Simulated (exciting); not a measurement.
AlN

```
Al N
1.0
     4.36799    0.00000    0.00000
     0.00000    0.00000   -4.36799
     0.00000    4.36799    0.00000
Al N
4 4
Direct
  0.50000 0.50000 0.00000
  0.00000 0.50000 0.50000
  0.00000 0.00000 0.00000
  0.50000 0.00000 0.50000
  0.25000 0.75000 0.25000
  0.75000 0.75000 0.75000
  0.75000 0.25000 0.25000
  0.25000 0.25000 0.75000
```

Space group F-43m; a structure from a database of computed crystals, not necessarily the ambient phase.

Method: exciting, Kohn-Sham DFT of a periodic cell, revPBE with TS, all-electron LAPW+lo, shipped species files.

Q: Predict the electron density and electron localisation function between the atoms.

A: Al–N (1.89 Å): ρ at the midpoint is about 0.7 e/Å³; the ELF peaks at about 0.90 in the valence shell of N, 0.7 Å from its nucleus, and is about 0.75 at the midpoint.

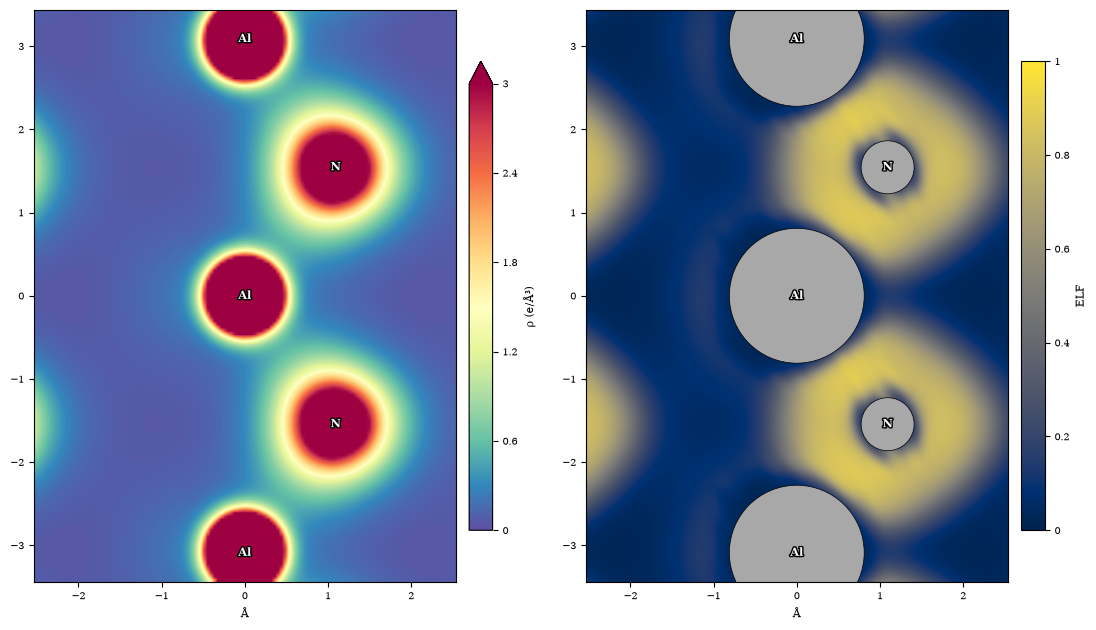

Computed electron density and electron localisation function on the (011) plane of the conventional cell, in this order. Grey discs cover the atomic cores in the ELF map. 

The exciting run behind this (2 atoms in its input) took 1.8 min (wall time) on one thread of Intel Xeon Platinum 8488C (Sapphire Rapids). The command was `OMP_NUM_THREADS=1 exciting_smp`. The host was shared with other jobs.
